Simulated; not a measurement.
# CH4N2OSi: a spread of methods and bases

Aim: run CH4N2OSi under a spread of inputs, and see what each costs and gives.

The runs use an electronic-structure code, Gaussian basis; the settings change from run to run.

**1. The molecule**

The geometry comes from an earlier relaxation with PBE0-D4 in a triple-zeta def2 set; it is a stationary point, not always the lowest conformer.

SMILES `N#CN[SiH2]O`, 9 atoms, charge 0, spin multiplicity 1.

Atoms are counted from 1 here; the program's logs count them from 0.

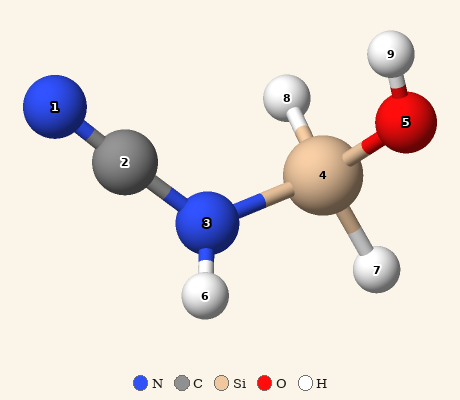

The geometry (nitrogen blue, carbon grey, silicon light orange, oxygen red, hydrogen white); atoms are numbered from 1 in the order of the file.

Coordinates:

```mol
CH4N2OSi
  3D, bonds by distance, orders not assigned

  9  8  0  0  0  0  0  0  0  0999 V2000
    2.5748   -0.4662    1.1364 N   0  0
    1.7863   -0.2525    0.3193 C   0  0
    0.8434   -0.0281   -0.5927 N   0  0
   -0.8665   -0.2325   -0.2727 Si  0  0
   -1.5665    1.0483    0.4608 O   0  0
    1.1625    0.4591   -1.4180 H   0  0
   -1.4963   -0.3286   -1.6022 H   0  0
   -0.9535   -1.4501    0.5610 H   0  0
   -1.3958    1.2042    1.3911 H   0  0
  1  2  8  0
  2  3  8  0
  3  4  8  0
  4  5  8  0
  3  6  8  0
  4  7  8  0
  4  8  8  0
  5  9  8  0
M  END
```

**2. B97/aug-cc-pVTZ**

Set apart from the defaults: multiplicity 3.

Contents of in.yaml:

```yaml
crystal:
  periodic: [false, false, false]
  atoms:
    - {symbol: N, position_ang: [2.574841, -0.466190, 1.136426]}
    - {symbol: C, position_ang: [1.786266, -0.252461, 0.319301]}
    - {symbol: N, position_ang: [0.843425, -0.028149, -0.592673]}
    - {symbol: Si, position_ang: [-0.866450, -0.232464, -0.272711]}
    - {symbol: O, position_ang: [-1.566515, 1.048332, 0.460758]}
    - {symbol: H, position_ang: [1.162524, 0.459126, -1.418020]}
    - {symbol: H, position_ang: [-1.496332, -0.328581, -1.602162]}
    - {symbol: H, position_ang: [-0.953478, -1.450139, 0.560971]}
    - {symbol: H, position_ang: [-1.395783, 1.204225, 1.391108]}
basis:
  gaussian: {orbitals: aug-cc-pVTZ}
magnetization: {spin_polarized: true, initial_magnetization: 2}
hamiltonian: {xc: {name: B97}}
output: {forces: true}
```

The run is started by

```sh
$ dft run in.yaml --threads 2 --pin off --events-out ev --progress --plain --max-ram 4352MiB
```

Standard output, cut to the lines that bear on the results:

```text
Functional definition: B97
  name "B97"
  cite "Becke, J. Chem. Phys. 107, 8554 (1997) doi:10.1063/1.475007"
[...]
      + integral(e_c_pw_opposite_spin*poly(b97_u_opposite, cos0, cos1, cos2))
1428 factors; their error is unknown
[...]
mean field -14001.60830727 eV, -514.5496146612 hartree, gradient 2.2e-5 eV, S^2 2.015006; 6 other end points of the search recorded, 0 dependent functions left out
[...]
reference -14001.60839646 eV, -514.5496179389 hartree; 24, 22 occupied and 302, 304 virtual orbitals, 1428 factors
Total energy: -14001.60839646 eV, -514.5496179389 hartree
Atom 0 at     2.574841    -0.466190     1.136426 Å, force     5.816754    -0.668601     4.235125 eV/Å
Atom 1 at     1.786266    -0.252461     0.319301 Å, force    -8.280182     0.263015    -4.563292 eV/Å
Atom 2 at     0.843425    -0.028149    -0.592673 Å, force     3.230274    -0.503683     2.920200 eV/Å
Atom 3 at    -0.866450    -0.232464    -0.272711 Å, force    -1.694137    -1.001971     0.713035 eV/Å
Atom 4 at    -1.566515     1.048332     0.460758 Å, force    -0.026115     0.473342    -0.129734 eV/Å
Atom 5 at     1.162524     0.459126    -1.418020 Å, force     0.622988     1.348889    -2.978917 eV/Å
Atom 6 at    -1.496332    -0.328581    -1.602162 Å, force     0.141644     0.163627    -0.204059 eV/Å
Atom 7 at    -0.953478    -1.450139     0.560971 Å, force     0.099983    -0.049487    -0.140949 eV/Å
Atom 8 at    -1.395783     1.204225     1.391108 Å, force     0.088789    -0.025131     0.148591 eV/Å
Dipole moment:    -0.344985    -0.135109     0.110983 e Å
```

It took 27 s on 2 threads of AMD EPYC 9R45, shared host; peak memory 1.5 GiB.

Largest force 9.458 eV/Å, dipole 1.86 D, ⟨S²⟩ 2.015.

**3. revPBE0/aug-cc-pVDZ**

This run has multiplicity 3, density fitting with cc-pVTZ-jkfit, the search for lower states set to off.

in.yaml, as its differences from that of step 2:

```diff
@@ -13,5 +13,5 @@
 basis:
-  gaussian: {orbitals: aug-cc-pVTZ}
+  gaussian: {orbitals: aug-cc-pVDZ, fitting: {mean_field: cc-pVTZ-jkfit}}
 magnetization: {spin_polarized: true, initial_magnetization: 2}
-hamiltonian: {xc: {name: B97}}
-output: {forces: true}
+hamiltonian: {xc: {name: revPBE0}}
+scf: {lower_state_search: off}
```

Launched as before.

Standard output, cut to the lines that bear on the results:

```text
Functional definition: revPBE0
  name "revPBE0"
  cite "Zhang & Yang, Phys. Rev. Lett. 80, 890 (1998) doi:10.1103/PhysRevLett.80.890"
  cite "Adamo & Barone, J. Chem. Phys. 110, 6158 (1999) doi:10.1063/1.478522"
  cite "Perdew, Burke & Ernzerhof, Phys. Rev. Lett. 77, 3865 (1996) doi:10.1103/PhysRevLett.77.3865"
[...]
557 factors; integrals over basis functions are off by at most 2.5e-1 eV
[...]
mean field -13998.15682076 eV, -514.4227748713 hartree, gradient 5.8e-6 eV, S^2 2.021846; 0 other end points of the search recorded, 0 dependent functions left out
reference -13998.15689739 eV, -514.4227776876 hartree; 24, 22 occupied and 131, 133 virtual orbitals, 557 factors
Total energy: -13998.15689739 eV, -514.4227776876 hartree
Checks for a lower state left out: stability, starts, cluster_reference, orbital_swaps, neighbouring_geometries, increment
```

Run time: 1.7 s. Hardware: 2 threads of AMD EPYC 9R45, shared host; peak memory 0.25 GiB.

⟨S²⟩ 2.022.

**4. r2SCAN50/def2-TZVPD**

Options: charge -1, multiplicity 2, coordinates scaled by 1.05, a grid of angular degree 11, D3(BJ) with three-body dispersion.

Contents of in.yaml:

```yaml
crystal:
  periodic: [false, false, false]
  atoms:
    - {symbol: N, position_ang: [2.703583, -0.489499, 1.193248]}
    - {symbol: C, position_ang: [1.875579, -0.265084, 0.335266]}
    - {symbol: N, position_ang: [0.885596, -0.029557, -0.622306]}
    - {symbol: Si, position_ang: [-0.909773, -0.244087, -0.286347]}
    - {symbol: O, position_ang: [-1.644841, 1.100749, 0.483796]}
    - {symbol: H, position_ang: [1.220650, 0.482083, -1.488921]}
    - {symbol: H, position_ang: [-1.571148, -0.345010, -1.682270]}
    - {symbol: H, position_ang: [-1.001152, -1.522646, 0.589019]}
    - {symbol: H, position_ang: [-1.465572, 1.264436, 1.460663]}
basis:
  gaussian: {orbitals: def2-TZVPD, final_grid: {core_spheres: 5, valence_spheres: 4, degree: 11}}
total_charge: -1
magnetization: {spin_polarized: true, initial_magnetization: 1}
hamiltonian: {xc: {name: r2SCAN50}, dispersion: d3bjatm}
output: {forces: true}
```

Same command.

Standard output, cut to the lines that bear on the results:

```text
Functional definition: r2SCAN50
  name "r2SCAN50"
  cite "Bursch, Neugebauer, Ehlert & Grimme, J. Chem. Phys. 156, 134105 (2022) doi:10.1063/5.0086040"
  cite "Furness, Kaplan, Ning, Perdew & Sun, J. Phys. Chem. Lett. 11, 8208 (2020) doi:10.1021/acs.jpclett.0c02405"
  cite "Furness, Kaplan, Ning, Perdew & Sun, J. Phys. Chem. Lett. 11, 9248 (2020) doi:10.1021/acs.jpclett.0c03077"
  parent r2scan
[...]
1339 factors; their error is unknown
[...]
mean field -14003.26478189 eV, -514.6104889805 hartree, gradient 2.4e-5 eV, S^2 0.751633; 4 other end points of the search recorded, 0 dependent functions left out
[...]
reference -14003.26479780 eV, -514.6104895652 hartree; 24, 23 occupied and 206, 207 virtual orbitals, 1339 factors
Total energy: -14003.32914897 eV, -514.6128544272 hartree
Atom 0 at     2.703583    -0.489499     1.193248 Å, force    -4.724465     1.381443    -5.224069 eV/Å
Atom 1 at     1.875579    -0.265084     0.335266 Å, force     2.031544    -0.756680     2.735577 eV/Å
Atom 2 at     0.885596    -0.029557    -0.622306 Å, force     1.191382    -0.260780     1.348390 eV/Å
Atom 3 at    -0.909773    -0.244087    -0.286347 Å, force     0.487809     1.454002     0.911709 eV/Å
Atom 4 at    -1.644841     1.100749     0.483796 Å, force     1.056377    -1.541990     0.546579 eV/Å
Atom 5 at     1.220650     0.482083    -1.488921 Å, force    -0.509911    -0.774062     1.397550 eV/Å
Atom 6 at    -1.571148    -0.345010    -1.682270 Å, force     0.629377     0.058752     1.273016 eV/Å
Atom 7 at    -1.001152    -1.522646     0.589019 Å, force    -0.003248     1.090702    -0.901514 eV/Å
Atom 8 at    -1.465572     1.264436     1.460663 Å, force    -0.158863    -0.651387    -2.087238 eV/Å
Dipole moment:    -0.349997    -0.497032    -0.367991 e Å
```

Run time: 7.5 s. Hardware: 2 threads of AMD EPYC 9R45, shared host; peak memory 0.77 GiB.

Largest force 7.178 eV/Å, ⟨S²⟩ 0.752.

**5. wB97/def2-TZVPP**

Set apart from the defaults: unrestricted orbitals, the search for lower states set to full.

Contents of in.yaml:

```yaml
crystal:
  periodic: [false, false, false]
  atoms:
    - {symbol: N, position_ang: [2.574841, -0.466190, 1.136426]}
    - {symbol: C, position_ang: [1.786266, -0.252461, 0.319301]}
    - {symbol: N, position_ang: [0.843425, -0.028149, -0.592673]}
    - {symbol: Si, position_ang: [-0.866450, -0.232464, -0.272711]}
    - {symbol: O, position_ang: [-1.566515, 1.048332, 0.460758]}
    - {symbol: H, position_ang: [1.162524, 0.459126, -1.418020]}
    - {symbol: H, position_ang: [-1.496332, -0.328581, -1.602162]}
    - {symbol: H, position_ang: [-0.953478, -1.450139, 0.560971]}
    - {symbol: H, position_ang: [-1.395783, 1.204225, 1.391108]}
basis:
  gaussian: {orbitals: def2-TZVPP}
magnetization: {spin_polarized: true, initial_magnetization: 0}
hamiltonian: {xc: {name: wB97}}
scf: {lower_state_search: full}
```

Same command.

Standard output, cut to the lines that bear on the results:

```text
Functional definition: wB97
  name "wB97"
  cite "Chai & Head-Gordon, J. Chem. Phys. 128, 084106 (2008) doi:10.1063/1.2834918"
  cite "Becke, J. Chem. Phys. 107, 8554 (1997) doi:10.1063/1.475007"
[...]
  # The coefficients of nought are those of the uniform gas.
[...]
      + integral(e_c_pw_opposite_spin*poly(b97_u_opposite, 1, cos1, cos2, cos3, cos4))
1165 factors; their error is unknown
359 factors; integrals over basis functions are off by at most 2.3e-5 eV
[...]
mean field -14009.53149172 eV, -514.8407863191 hartree, gradient 7.6e-5 eV, S^2 0.000000; 0 other end points of the search recorded, 0 dependent functions left out
reference -14009.53148134 eV, -514.8407859376 hartree; 23, 23 occupied and 199, 199 virtual orbitals, 1165 factors
Total energy: -14009.53148134 eV, -514.8407859376 hartree
```

It took 5.5 s on 2 threads of AMD EPYC 9R45, shared host; peak memory 0.53 GiB.

⟨S²⟩ 0.000.

**6. BLYP/6-31G***

Options: D3(BJ) with three-body dispersion, relativity set to scalar.

in.yaml, as its differences from that of step 5:

```diff
@@ -13,5 +13,4 @@
 basis:
-  gaussian: {orbitals: def2-TZVPP}
-magnetization: {spin_polarized: true, initial_magnetization: 0}
-hamiltonian: {xc: {name: wB97}}
-scf: {lower_state_search: full}
+  gaussian: {orbitals: "6-31G*"}
+hamiltonian: {xc: {name: BLYP}, dispersion: d3bjatm, pseudopotentials: {relativity: scalar}}
+output: {forces: true}
```

The command is unchanged.

Standard output, cut to the lines that bear on the results:

```text
Functional definition: BLYP
  name "BLYP"
  cite "Becke, Phys. Rev. A 38, 3098 (1988) doi:10.1103/PhysRevA.38.3098"
  cite "Lee, Yang & Parr, Phys. Rev. B 37, 785 (1988) doi:10.1103/PhysRevB.37.785"
[...]
1036 factors; their error is unknown
[...]
mean field -14023.17168130 eV, -515.3420540407 hartree, gradient 1.9e-5 eV, S^2 0.000000; 0 other end points of the search recorded, 0 dependent functions left out
[...]
reference -14023.17199779 eV, -515.3420656713 hartree; 23, 23 occupied and 64, 64 virtual orbitals, 1036 factors
Total energy: -14023.56669139 eV, -515.3565703938 hartree
Relativity: scalar
Atom 0 at     2.574841    -0.466190     1.136426 Å, force     1.963735    -0.538691     2.040723 eV/Å
Atom 1 at     1.786266    -0.252461     0.319301 Å, force    -1.152316     0.327141    -1.253740 eV/Å
Atom 2 at     0.843425    -0.028149    -0.592673 Å, force    -0.234969    -0.068489    -0.416361 eV/Å
Atom 3 at    -0.866450    -0.232464    -0.272711 Å, force    -0.108082    -0.685929    -0.207812 eV/Å
Atom 4 at    -1.566515     1.048332     0.460758 Å, force    -0.735041     0.768075    -0.444300 eV/Å
Atom 5 at     1.162524     0.459126    -1.418020 Å, force     0.131355     0.293575    -0.512245 eV/Å
Atom 6 at    -1.496332    -0.328581    -1.602162 Å, force    -0.068951    -0.006531    -0.156250 eV/Å
Atom 7 at    -0.953478    -1.450139     0.560971 Å, force     0.018434    -0.202427     0.078192 eV/Å
Atom 8 at    -1.395783     1.204225     1.391108 Å, force     0.185836     0.113276     0.871795 eV/Å
Dipole moment:    -0.495946     0.206284    -0.352677 e Å
```

Wall time 0.6 s (2 threads of AMD EPYC 9R45, shared host).

Largest force 2.883 eV/Å, dipole 3.09 D.

**7. RPA/aug-cc-pVTZ**

Set apart from the defaults: charge +1, multiplicity 2, density fitting with def2-universal-jkfit.

in.yaml, as its differences from that of step 6:

```diff
@@ -13,4 +13,6 @@
 basis:
-  gaussian: {orbitals: "6-31G*"}
-hamiltonian: {xc: {name: BLYP}, dispersion: d3bjatm, pseudopotentials: {relativity: scalar}}
-output: {forces: true}
+  gaussian: {orbitals: aug-cc-pVTZ, fitting: {mean_field: def2-universal-jkfit}}
+total_charge: 1
+magnetization: {spin_polarized: true, initial_magnetization: 1}
+hamiltonian: {xc: {name: r2SCAN}}
+correlation: {method: rpa}
```

The command is unchanged.

Standard output, cut to the lines that bear on the results:

```text
Functional definition: r2SCAN
  name "r2SCAN"
  cite "Furness, Kaplan, Ning, Perdew & Sun, J. Phys. Chem. Lett. 11, 8208 (2020) doi:10.1021/acs.jpclett.0c02405"
  cite "Furness, Kaplan, Ning, Perdew & Sun, J. Phys. Chem. Lett. 11, 9248 (2020) doi:10.1021/acs.jpclett.0c03077"
  parent r2scan
[...]
506 factors; integrals over basis functions are off by at most 1.1e0 eV
[...]
mean field -13996.69720806 eV, -514.3691350942 hartree, gradient 6.9e-6 eV, S^2 0.768144; 6 other end points of the search recorded, 0 dependent functions left out
9 core orbitals not correlated: weight in the atoms' cores, before any rotation towards them, 1.000 or more for the frozen orbitals, at most 0.000 for the correlated occupied ones
reference -13950.31193415 eV, -512.6645077191 hartree; 14, 13 occupied and 303, 304 virtual orbitals, 506 factors
Total energy: -13987.44627408 eV, -514.0291695409 hartree
```

It took 25 s on 2 threads of AMD EPYC 9R45, shared host; peak memory 1 GiB.

⟨S²⟩ 0.768.

**8. wB97/cc-pVTZ-DK**

Options: unrestricted orbitals, atoms shaken by 0.08 Å, a grid of angular degree 11.

Contents of in.yaml:

```yaml
crystal:
  periodic: [false, false, false]
  atoms:
    - {symbol: N, position_ang: [2.573795, -0.329134, 1.011292]}
    - {symbol: C, position_ang: [1.925949, -0.298974, 0.278728]}
    - {symbol: N, position_ang: [0.799019, -0.053556, -0.705328]}
    - {symbol: Si, position_ang: [-1.041893, -0.214852, -0.301359]}
    - {symbol: O, position_ang: [-1.529266, 1.022299, 0.449585]}
    - {symbol: H, position_ang: [1.226739, 0.452712, -1.544119]}
    - {symbol: H, position_ang: [-1.649571, -0.277497, -1.583987]}
    - {symbol: H, position_ang: [-0.952928, -1.480893, 0.576196]}
    - {symbol: H, position_ang: [-1.460108, 1.166843, 1.356623]}
basis:
  gaussian: {orbitals: cc-pVTZ-DK, final_grid: {core_spheres: 5, valence_spheres: 4, degree: 11}}
magnetization: {spin_polarized: true, initial_magnetization: 0}
hamiltonian: {xc: {name: wB97}}
output: {forces: true}
```

Launched as before.

Standard output, cut to the lines that bear on the results:

```text
Functional definition: wB97
  name "wB97"
  cite "Chai & Head-Gordon, J. Chem. Phys. 128, 084106 (2008) doi:10.1063/1.2834918"
  cite "Becke, J. Chem. Phys. 107, 8554 (1997) doi:10.1063/1.475007"
[...]
  # The coefficients of nought are those of the uniform gas.
[...]
      + integral(e_c_pw_opposite_spin*poly(b97_u_opposite, 1, cos1, cos2, cos3, cos4))
1197 factors; their error is unknown
359 factors; integrals over basis functions are off by at most 2.6e-5 eV
[...]
mean field -14025.17737591 eV, -515.4157619581 hartree, gradient 7.1e-5 eV, S^2 0.000000; 0 other end points of the search recorded, 0 dependent functions left out
[...]
reference -14025.17736775 eV, -515.4157616582 hartree; 23, 23 occupied and 187, 187 virtual orbitals, 1197 factors
Total energy: -14025.17736775 eV, -515.4157616582 hartree
Relativity: scalar
Atom 0 at     2.573795    -0.329134     1.011292 Å, force    25.654078    -1.573804    28.285533 eV/Å
Atom 1 at     1.925949    -0.298974     0.278728 Å, force   -29.769181     2.638485   -31.006827 eV/Å
Atom 2 at     0.799019    -0.053556    -0.705328 Å, force     2.994916    -0.307997     1.064931 eV/Å
Atom 3 at    -1.041893    -0.214852    -0.301359 Å, force     5.301880    -4.105811    -1.106117 eV/Å
Atom 4 at    -1.529266     1.022299     0.449585 Å, force    -2.132672     3.386027     0.432037 eV/Å
Atom 5 at     1.226739     0.452712    -1.544119 Å, force    -1.214994    -1.083588     1.822492 eV/Å
Atom 6 at    -1.649571    -0.277497    -1.583987 Å, force    -0.576599    -0.147547    -0.905954 eV/Å
Atom 7 at    -0.952928    -1.480893     0.576196 Å, force    -0.439162     0.777396    -0.654130 eV/Å
Atom 8 at    -1.460108     1.166843     1.356623 Å, force     0.181732     0.416838     2.068035 eV/Å
Dipole moment:    -0.750173     0.181944    -0.275740 e Å
```

Run time: 1.9 s. Hardware: 2 threads of AMD EPYC 9R45, shared host; peak memory 0.39 GiB.

Largest force 43.065 eV/Å, dipole 3.94 D, ⟨S²⟩ 0.000.

**9. wPBEh/def2-SVP**

This run has high accuracy.

Contents of in.yaml:

```yaml
crystal:
  periodic: [false, false, false]
  atoms:
    - {symbol: N, position_ang: [2.574841, -0.466190, 1.136426]}
    - {symbol: C, position_ang: [1.786266, -0.252461, 0.319301]}
    - {symbol: N, position_ang: [0.843425, -0.028149, -0.592673]}
    - {symbol: Si, position_ang: [-0.866450, -0.232464, -0.272711]}
    - {symbol: O, position_ang: [-1.566515, 1.048332, 0.460758]}
    - {symbol: H, position_ang: [1.162524, 0.459126, -1.418020]}
    - {symbol: H, position_ang: [-1.496332, -0.328581, -1.602162]}
    - {symbol: H, position_ang: [-0.953478, -1.450139, 0.560971]}
    - {symbol: H, position_ang: [-1.395783, 1.204225, 1.391108]}
basis:
  gaussian: {orbitals: def2-SVP}
hamiltonian: {xc: {name: wPBEh}}
accuracy: high
output: {forces: true}
```

Launched as before.

Standard output, cut to the lines that bear on the results:

```text
Functional definition: wPBEh
  name "wPBEh"
  cite "Heyd, Scuseria & Ernzerhof, J. Chem. Phys. 118, 8207 (2003) doi:10.1063/1.1564060"
  cite "Krukau, Vydrov, Izmaylov & Scuseria, J. Chem. Phys. 125, 224106 (2006) doi:10.1063/1.2404663"
  cite "Heyd & Scuseria, J. Chem. Phys. 120, 7274 (2004) doi:10.1063/1.1668634"
  cite "Ernzerhof & Perdew, J. Chem. Phys. 109, 3313 (1998) doi:10.1063/1.476928"
  cite "Perdew, Burke & Ernzerhof, Phys. Rev. Lett. 77, 3865 (1996) doi:10.1103/PhysRevLett.77.3865"
  parent pbe
[...]
2114 factors; integrals over basis functions are off by at most 3.9e-9 eV
96 factors; integrals over basis functions are off by at most 2.0e-9 eV
[...]
mean field -13991.28861372 eV, -514.1703729183 hartree, gradient 1.8e-8 eV, S^2 0.000000; 0 other end points of the search recorded, 0 dependent functions left out
[...]
reference -13991.28861685 eV, -514.1703730332 hartree; 23, 23 occupied and 71, 71 virtual orbitals, 2114 factors
Total energy: -13991.28861685 eV, -514.1703730332 hartree
Atom 0 at     2.574841    -0.466190     1.136426 Å, force     0.619224    -0.164334     0.634357 eV/Å
Atom 1 at     1.786266    -0.252461     0.319301 Å, force    -0.409856     0.109118    -0.493605 eV/Å
Atom 2 at     0.843425    -0.028149    -0.592673 Å, force     0.184597    -0.037593     0.077411 eV/Å
Atom 3 at    -0.866450    -0.232464    -0.272711 Å, force    -0.123381    -0.436933    -0.237079 eV/Å
Atom 4 at    -1.566515     1.048332     0.460758 Å, force    -0.314685     0.517153     0.161754 eV/Å
Atom 5 at     1.162524     0.459126    -1.418020 Å, force     0.080420     0.140828    -0.266223 eV/Å
Atom 6 at    -1.496332    -0.328581    -1.602162 Å, force    -0.046553    -0.028691    -0.116037 eV/Å
Atom 7 at    -0.953478    -1.450139     0.560971 Å, force    -0.007190    -0.140403     0.076649 eV/Å
Atom 8 at    -1.395783     1.204225     1.391108 Å, force     0.017424     0.040856     0.162773 eV/Å
Dipole moment:    -0.521236     0.199560    -0.365428 e Å
```

It took 2.6 s on 2 threads of AMD EPYC 9R45, shared host; peak memory 0.38 GiB.

Largest force 0.902 eV/Å, dipole 3.20 D.

**10. All runs side by side**

```
              level  charge  multiplicity  geometry  functions  energy (eV)   time
    B97/aug-cc-pVTZ       0             3   relaxed        326   -14001.608   27 s
revPBE0/aug-cc-pVDZ       0             3   relaxed        155   -13998.157  1.7 s
r2SCAN50/def2-TZVPD      -1             2    scaled        230   -14003.329  7.5 s
    wB97/def2-TZVPP       0             1   relaxed        222   -14009.531  5.5 s
        BLYP/6-31G*       0             1   relaxed         87   -14023.567  0.6 s
    RPA/aug-cc-pVTZ       1             2   relaxed        326   -13987.446   25 s
    wB97/cc-pVTZ-DK       0             1    shaken        210   -14025.177  1.9 s
     wPBEh/def2-SVP       0             1   relaxed         94   -13991.289  2.6 s
```

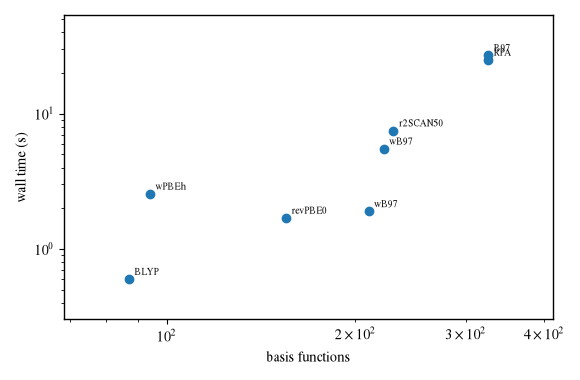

Wall time against the number of basis functions (shared host).

**11. Summary of results**

| quantity | value |
| --- | --- |
| runs | 8 |
| quickest | BLYP/6-31G*, 0.6 s |
| slowest | B97/aug-cc-pVTZ, 27 s |
| spread of total energies, same state and geometry | 32.3 eV |
| dipole, same state and geometry | 3.09 to 3.20 D |

In words: Run time spans a factor of 45, from BLYP/6-31G* to B97/aug-cc-pVTZ. The jobs differ in tasks and options as well as level. The totals spread over 32 eV; they can't be compared across methods or bases. Some of these runs are scalar-relativistic and others not, which shifts the totals of all-electron atoms past neon by eV; core potentials, where a basis has them, take the core out of the total altogether. At the PBE0-D4/def2-TZVP geometry and in the same state, runs without warnings or point charges leave forces up to 2.88 eV/Å (BLYP/6-31G*), against 43.1 eV/Å where the atoms were moved.
